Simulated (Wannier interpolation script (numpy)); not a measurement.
# Hall conductivity of ferromagnetic Fe

Fe in the cubic space group Im3̄m; a = 2.886 Å. The ferromagnetic state has a spin moment of 2.31 μB an atom. PBEsol with spin–orbit coupling in the unnamed code, Wannier interpolation from 7 × 7 × 7 to 105 × 105 × 105 k-points, with Fermi occupations at 300 K. Moments lie along a body diagonal of the cube. The conductivity is counted along the magnetisation, which points against the majority spins.

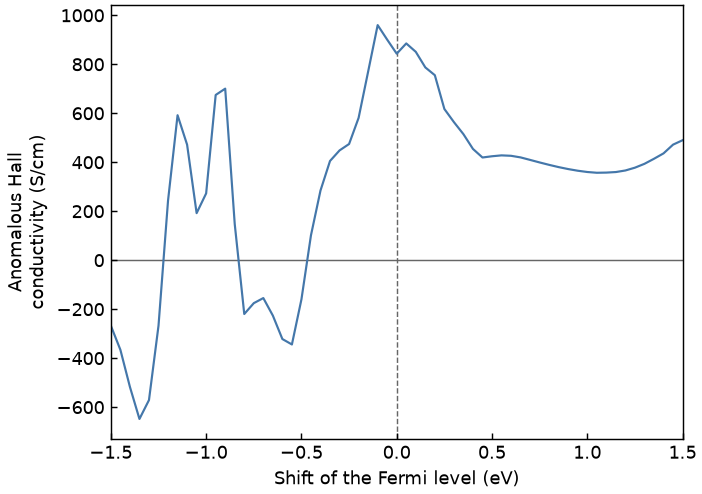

**How large is the anomalous Hall conductivity at the Fermi level?** 843 S/cm.

**Does the sign change within the plot, and where?** Yes, at about −1.20, −0.85 and −0.45 eV.

**Would a small change of filling matter?** Somewhat: within ±0.1 eV the value runs from 843 to 960 S/cm.

Other potentials or Wannier functions can move such values by a tenth or more. Small kinks in the curve can come from the finite mesh. About 1030 S/cm is measured for bulk iron, as quoted by X. Wang and co-workers, arXiv:0708.0858 (2007), who compute 753 S/cm with moments along a cube edge. The value here has the right sign and lies within a fifth of the measured one. The shift moves the filling alone; the bands stay those of the pure crystal. Only the intrinsic part is computed, which comes from the bands of the perfect crystal; scattering at impurities adds to it in experiment.

Run time: 67 s on 2 threads of Arm Neoverse V2, shared host (Wannier interpolation script, sums over meshes up to 105×105×105, PBEsol, spin-orbit, Fe, 1 atom, k-mesh 7×7×7, cutoff 980 eV). The earlier runs whose files it reads are not counted.
